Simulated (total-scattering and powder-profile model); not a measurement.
# Ba₂FeMoO₆ on a powder diffractometer, simulated

Ba₂FeMoO₆ in the cubic space group Fm3̄m, with a = 8.069 Å. The scan is simulated, not measured: kinematic lines for Co Kα₁ and Kα₂ radiation, an instrument's peak width, crystallites of 40 nm, a background and counting noise; each point is the mean of six steps.

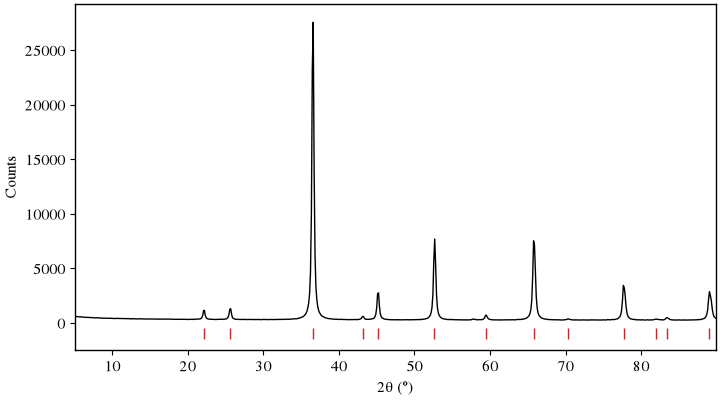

The ticks mark the lines that reach 0.4 % of the strongest; all eight that reach 3 % of the strongest form maxima of their own. The highest peak, at 36.57°, is (220) with d = 2.853 Å. Kα₂ sets a second peak of half the height beside each line, 0.24° higher for (620) at 89.0°, where a line is 0.33° wide, so that the two merge.
